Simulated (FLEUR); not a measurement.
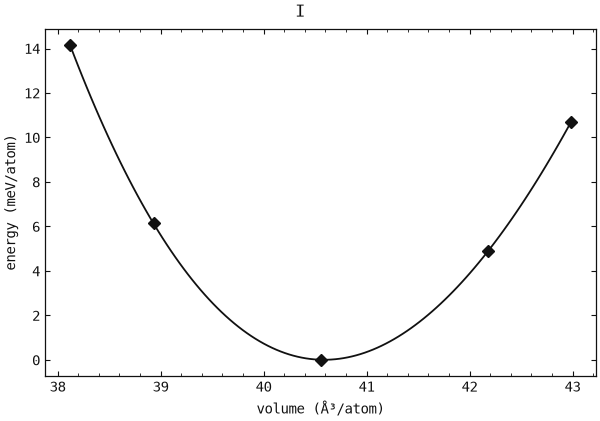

The figure shows the energy against volume for I, space group Fmmm (No. 69).

The given structure:
```
I
1.0
     0.00000    2.36560    3.90984
     2.19225    0.00000    3.90984
     2.19225    2.36560    0.00000
I
1
Direct
  0.00000 0.00000 0.00000
```

Computed with FLEUR MaX-R8.1 (later development tree): all-electron LAPW DFT, no spin polarisation; energies at scaled volumes of the given cell, shape and fractions fixed, counted from the fit's minimum, third-order Birch-Murnaghan fit. Level: r2SCAN.

k mesh 9×9×9; occupations Fermi–Dirac; smearing width 0.05 eV; potentials all electron; program settings basis FLAPW, kmax 4.1 1/bohr.

This calculation gives: equilibrium volume 40.59 Å³/atom and bulk modulus 26.9 GPa.

Now the level changes from r2SCAN to PBE. How do these quantities change?

The equilibrium volume rises from 40.59 to 41.34 Å³/atom (+1.8 %) and the bulk modulus falls from 26.9 to 23.8 GPa (−12 %).

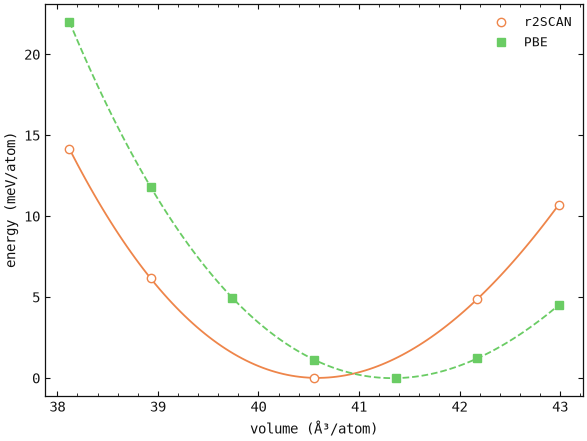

The two results together.

For both, limits of the calculation: shape and atomic fractions are frozen while scaling, which makes layered, chain and framework solids too stiff.

V0 and the bulk modulus come from third-order Birch–Murnaghan fits.
